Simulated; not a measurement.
**CoGe: a trial structure relaxed**

Aim: relax CoGe from this start, structure listed in a database for this formula (C2/m, No. 12), and see where it ends.

Computed with an electronic-structure code (DFT PBE, scalar-relativistic, plane waves, PAW, unless a step's input says otherwise).

## Step 1: The structure to begin with

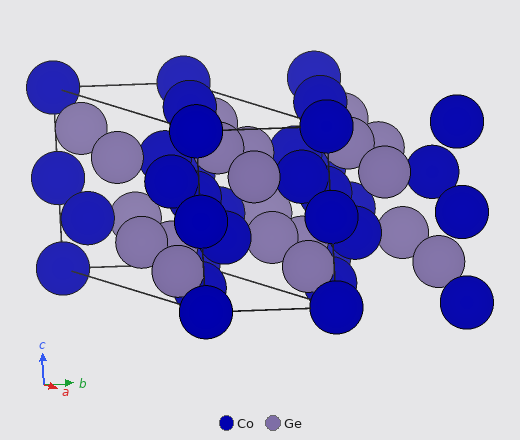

The starting structure, seen slightly off an axis (cobalt blue, germanium purple). 1×2×1 cells are drawn. Atoms on the faces are drawn again on the opposite ones. The cell drawn here is the conventional one.

Coordinates:

```
Co Ge
1.0
     5.81294   -1.85517    0.00000
     5.81294    1.85517    0.00000
    -0.80375    0.00000    4.80525
Co Ge
4 4
Direct
  0.00000 0.00000 0.00000
  0.00000 0.00000 0.50000
  0.80445 0.80445 0.67456
  0.19555 0.19555 0.32544
  0.81633 0.81633 0.18170
  0.18367 0.18367 0.81830
  0.56984 0.56984 0.28241
  0.43016 0.43016 0.71759
```

## Step 2: A first look at the start

input.yaml reads:

```yaml
crystal:
  lattice:
    - [5.8129367118, -1.8551665411, 0.0]
    - [5.8129367118, 1.8551665411, 0.0]
    - [-0.8037508972, 0.0, 4.8052545811]
  atoms:
    - { symbol: Co, position: [0.0, 0.0, 0.0], spin: 3.0 }
    - { symbol: Co, position: [0.0, 0.0, 0.5], spin: 3.0 }
    - { symbol: Co, position: [0.80444698, 0.80444698, 0.67455549], spin: 3.0 }
    - { symbol: Co, position: [0.19555301, 0.19555301, 0.32544451], spin: 3.0 }
    - { symbol: Ge, position: [0.8163345, 0.8163345, 0.18169507] }
    - { symbol: Ge, position: [0.18366549, 0.18366549, 0.81830493] }
    - { symbol: Ge, position: [0.56983744, 0.56983744, 0.28241055] }
    - { symbol: Ge, position: [0.43016256, 0.43016256, 0.71758945] }
basis:
  ecutwfc: 420
kpoints:
  mp_grid: { grid: [6, 6, 4] }
hamiltonian:
  xc: pbe
scf:
  occupations: { method: gaussian, width: 0.1 }
  lower_state_search: "off"
output:
  forces: true
  stress: true
  eigenvalues: true
  populations: true
magnetization:
  spin_polarized: true
```

The run is started by

```bash
dft run input.yaml --threads 4 --pin off --max-ram 10240MiB --backend cpu --events-out ev --progress --plain --runs-dir out
```

The log of the run, cut to the lines that bear on the results:

```text
[...]
SCF converged after 26 iterations
Magnetization: 0.0000 μB (62.0000 up, 62.0000 down)
Absolute magnetization: 0.0000 μB (∫|ρ↑−ρ↓|, with the PAW one-centre terms)
Spin contamination: 0.0000 ħ² per cell (⟨S²⟩ above its minimum at these occupations)
[...]
Free energy (F): -37686.100871 eV
[...]
E sigma→0 (E₀):  -37686.090925 eV
Entropy (-TS):   -0.019893 eV (-2.487 meV/atom)
Fermi energy:    16.078788 eV
[...]
--- Forces (eV/Å), atoms counted from 1 ---
  atom   1  Co     0.00000000     0.00000000     0.00000000
  atom   2  Co     0.00000000     0.00000000     0.00000000
  atom   3  Co    -0.22159934    -0.00000000    -0.02084163
[...]
  atom   7  Ge     0.02592746    -0.00000000    -0.02982655
  atom   8  Ge    -0.02592746     0.00000000     0.02982655
[...]
--- Stress (GPa, compression-positive) ---
        5.646006      -0.000000      -0.305767
       -0.000000       6.583780      -0.000000
       -0.305766      -0.000000       5.801675
  P = ⅓ Tr σ = 6.0105 GPa (60.105 kbar)
--- Band table (eV; the first three rows and the last of 94) ---
[...]
--- Löwdin populations: 8 sites ---
  site symbol       q [e]    m [muB]
     0     Co     16.5994     0.0000
     1     Co     16.6172    -0.0000
     2     Co     16.5979     0.0000
     3     Co     16.5979     0.0000
     4     Ge     14.2296    -0.0000
     5     Ge     14.2296    -0.0000
     6     Ge     14.2226    -0.0000
     7     Ge     14.2226    -0.0000
  spilling = 0.005509 (of n_electrons = 124.000000)
```

Wall time 30 s (4 threads of Arm Neoverse V1, shared host); peak memory 0.92 GiB.

By site:

```tsv
atom	Löwdin electrons
Co1	16.60
Co2	16.62
Co3	16.60
Co4	16.60
Ge5	14.23
Ge6	14.23
Ge7	14.22
Ge8	14.22
```

The Löwdin counts miss 0.68 of the 124 electrons, which the atomic orbitals do not span, so they are no charges.

The probe gives pressure 6.0 GPa, largest force 0.22 eV/Å, gap on this mesh none (metal). With stress or forces this large, a rough relaxation on a coarse mesh goes ahead of the careful one.

(Continued in part 2 of 3.)
